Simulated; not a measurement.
# LiH: a two-dimensional strain map, part 3 of 3

Aim: for LiH, strain the cell in the xy plane and along z independently.

DFT PBE, scalar-relativistic, plane waves, PAW.

### Step 24. Point p = -0.040, q = -0.040

Input file input.yaml:

```yaml
crystal:
  lattice:
    - [0.0, 1.9512, 1.9512]
    - [1.9512, 0.0, 1.9512]
    - [1.9512, 1.9512, 0.0]
  atoms:
    - { symbol: Li, position: [0.0, 0.0, 0.0] }
    - { symbol: H, position: [0.5, 0.5, 0.5] }
basis:
  ecutwfc: 420
kpoints:
  mp_grid: { grid: [10, 10, 10] }
hamiltonian:
  xc: pbe
scf:
  occupations: { method: gaussian, width: 0.05 }
output:
  forces: true
  stress: true
  eigenvalues: true
```

The run is started by

```sh
dft run input.yaml --threads 1 --pin off --max-ram 2560MiB --backend cpu --events-out ev --progress --plain --runs-dir out
```

The log of the run (excerpt; [...] marks lines left out):

```text
[...]
SCF converged after 6 iterations
Free energy (F): -221.379839 eV
[...]
E sigma→0 (E₀):  -221.379839 eV
Fermi energy:    2.642932 eV
[...]
--- Forces (eV/Å), atoms counted from 1 ---
  atom   1  Li    -0.00000000     0.00000000    -0.00000000
  atom   2  H      0.00000000    -0.00000000    -0.00000000
[...]
--- Stress (GPa, compression-positive) ---
        3.289156       0.000000       0.000000
        0.000000       3.289156       0.000000
        0.000000       0.000000       3.289156
  P = ⅓ Tr σ = 3.2892 GPa (32.892 kbar)
--- Band table (eV; the first three rows and the last of 47) ---
  k-point 0: bands = ["-43.0206", "-4.5656", "18.3463", "19.9052", "19.9052", "19.9052"]
[...]
```

Run time: 0.58 s. Hardware: 1 thread of Intel Xeon Platinum 8259CL at 2.50GHz (Skylake/Cascade Lake), shared host; peak memory 0.31 GiB.

### Step 25. p = -0.040, q = 0.040

Changes to input.yaml since step 24:

```diff
@@ -2,4 +2,4 @@
   lattice:
-    - [0.0, 1.9512, 1.9512]
-    - [1.9512, 0.0, 1.9512]
+    - [0.0, 1.9512, 2.1138]
+    - [1.9512, 0.0, 2.1138]
     - [1.9512, 1.9512, 0.0]
```

The run is started by

```sh
dft run input.yaml --threads 1 --pin off --max-ram 2560MiB --backend cpu --events-out ev --progress --plain --runs-dir out
```

The log of the run (excerpt; [...] marks lines left out):

```text
[...]
SCF converged after 6 iterations
Free energy (F): -221.377366 eV
[...]
E sigma→0 (E₀):  -221.377366 eV
Fermi energy:    2.002899 eV
[...]
--- Forces (eV/Å), atoms counted from 1 ---
  atom   1  Li     0.00000000    -0.00000000     0.00000000
  atom   2  H      0.00000000     0.00000000    -0.00000000
[...]
--- Stress (GPa, compression-positive) ---
        2.115449       0.000000       0.000000
        0.000000       2.115449       0.000000
        0.000000       0.000000      -3.133867
  P = ⅓ Tr σ = 0.3657 GPa (3.657 kbar)
--- Band table (eV; the first three rows and the last of 102) ---
  k-point 0: bands = ["-43.5232", "-4.6964", "16.6663", "18.4577", "18.4577", "19.0833"]
[...]
```

Wall time 0.95 s (1 thread of Intel Xeon Platinum 8259CL at 2.50GHz (Skylake/Cascade Lake), shared host); peak memory 0.32 GiB.

### Step 26. At p = 0.040, q = -0.040

Changes to input.yaml since step 25:

```diff
@@ -2,5 +2,5 @@
   lattice:
-    - [0.0, 1.9512, 2.1138]
-    - [1.9512, 0.0, 2.1138]
-    - [1.9512, 1.9512, 0.0]
+    - [0.0, 2.1138, 1.9512]
+    - [2.1138, 0.0, 1.9512]
+    - [2.1138, 2.1138, 0.0]
   atoms:
```

The run is started by

```sh
dft run input.yaml --threads 1 --pin off --max-ram 2560MiB --backend cpu --events-out ev --progress --plain --runs-dir out
```

The log of the run (excerpt; [...] marks lines left out):

```text
[...]
SCF converged after 6 iterations
Free energy (F): -221.367732 eV
[...]
E sigma→0 (E₀):  -221.367732 eV
Fermi energy:    1.871489 eV
[...]
--- Forces (eV/Å), atoms counted from 1 ---
  atom   1  Li     0.00000000     0.00000000    -0.00000000
  atom   2  H      0.00000000    -0.00000000    -0.00000000
[...]
--- Stress (GPa, compression-positive) ---
       -3.692445      -0.000000       0.000000
       -0.000000      -3.692445       0.000000
        0.000000       0.000000       0.747202
  P = ⅓ Tr σ = -2.2126 GPa (-22.126 kbar)
--- Band table (eV; the first three rows and the last of 102) ---
  k-point 0: bands = ["-44.0186", "-4.8067", "15.3002", "17.0095", "17.6931", "17.6931"]
[...]
```

Run time: 1 s. Hardware: 1 thread of Intel Xeon Platinum 8259CL at 2.50GHz (Skylake/Cascade Lake), shared host; peak memory 0.32 GiB.

### Step 27. Point p = 0.040, q = 0.040

Changes to input.yaml since step 26:

```diff
@@ -2,4 +2,4 @@
   lattice:
-    - [0.0, 2.1138, 1.9512]
-    - [2.1138, 0.0, 1.9512]
+    - [0.0, 2.1138, 2.1138]
+    - [2.1138, 0.0, 2.1138]
     - [2.1138, 2.1138, 0.0]
```

The run is started by

```sh
dft run input.yaml --threads 1 --pin off --max-ram 2560MiB --backend cpu --events-out ev --progress --plain --runs-dir out
```

The log of the run (excerpt; [...] marks lines left out):

```text
Warning: RAYON_NUM_THREADS=1 ignored (pool sized by the plan → 1); use --threads N
[...]
[... 4 set-up lines as earlier in the session ...]
[...]
Crystal: 2 atoms, lattice volume = 18.890 Å³
[...]
Fermi energy:    1.494172 eV
[...]
--- Forces (eV/Å), atoms counted from 1 ---
  atom   1  Li    -0.00000000     0.00000000    -0.00000000
  atom   2  H      0.00000000    -0.00000000    -0.00000000
[...]
--- Stress (GPa, compression-positive) ---
       -4.469444       0.000000       0.000000
        0.000000      -4.469444      -0.000000
        0.000000       0.000000      -4.469444
  P = ⅓ Tr σ = -4.4694 GPa (-44.694 kbar)
--- Band table (eV; the first three rows and the last of 47) ---
  k-point 0: bands = ["-44.5102", "-4.8984", "14.0985", "16.2752", "16.2752", "16.2752"]
[...]
```

Wall time 0.63 s (1 thread of Intel Xeon Platinum 8259CL at 2.50GHz (Skylake/Cascade Lake), shared host); peak memory 0.31 GiB.

### Step 28. Results of the scan

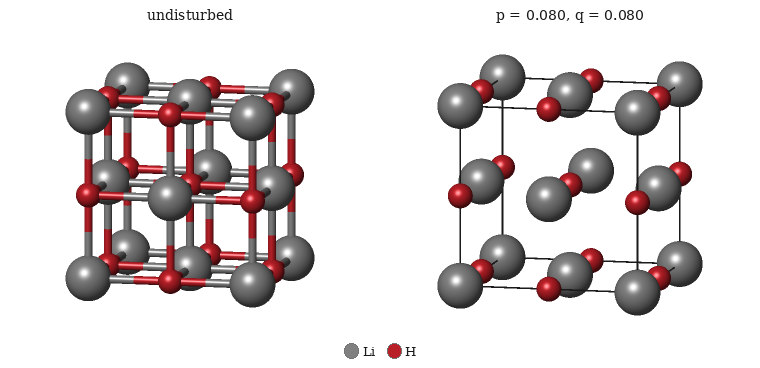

The undisturbed cell and the costliest point of the scan, at one scale, with neighbouring cells.

Energy above the undisturbed cell in meV/atom; points alike by symmetry are filled in, and a dash was not computed:

```csv
p \ q,-0.080,-0.040,0.000,0.040,0.080
-0.080,41.1,27.9,23.6,25.6,31.8
-0.040,15.5,4.3,1.8,5.5,13.4
0.000,9.3,0.3,0.0,5.7,15.4
0.040,16.8,10.3,12.4,20.3,32.1
0.080,33.6,30.0,34.6,44.9,59.0
```

Pressure in GPa:

| p \ q | -0.080 | -0.040 | 0.000 | 0.040 | 0.080 |
| --- | --- | --- | --- | --- | --- |
| -0.080 | 10.6 | 8.0 | 6.0 | 4.6 | 3.5 |
| -0.040 | 5.6 | 3.3 | 1.6 | 0.4 | -0.5 |
| 0.000 | 2.0 | 0.0 | -1.5 | -2.5 | -3.3 |
| 0.040 | -0.4 | -2.2 | -3.5 | -4.5 | -5.1 |
| 0.080 | -2.1 | -3.7 | -4.9 | -5.7 | -6.3 |

Gap on the mesh in eV:

| p \ q | -0.080 | -0.040 | 0.000 | 0.040 | 0.080 |
| --- | --- | --- | --- | --- | --- |
| -0.080 | 2.79 | 2.30 | 1.89 | 1.54 | 1.24 |
| -0.040 | 2.45 | 2.92 | 2.48 | 2.11 | 1.80 |
| 0.000 | 2.17 | 2.60 | 3.02 | 2.62 | 2.29 |
| 0.040 | 1.95 | 2.34 | 2.72 | 3.08 | 2.73 |
| 0.080 | 1.78 | 2.13 | 2.48 | 2.81 | 3.13 |

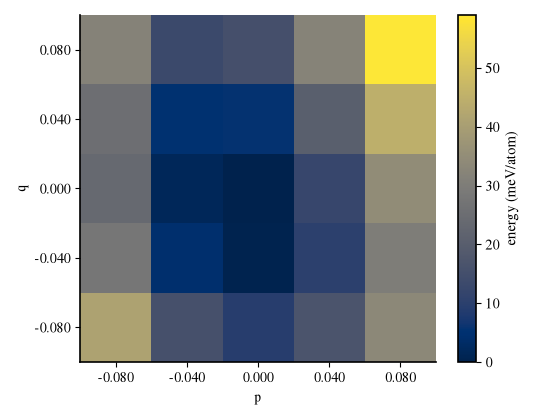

The energy map; blank cells were not computed.

### Step 29. Summary of results

What follows sums up all 3 parts.

| quantity | value |
| --- | --- |
| highest point | 59.0 meV/atom at (p, q) = (0.080, 0.080) |
| lowest point away from the origin | 0.3 meV/atom at (0.000, -0.040) |

In words: The undisturbed cell is the lowest computed point. At |p| = |q| = 0.080, points where p and q have the same sign cost 50.1 meV/atom on average, those of opposite sign 32.7: stretching in the plane is cheaper with a contraction along z. The gap on the mesh runs from 1.24 to 3.13 eV over the map.
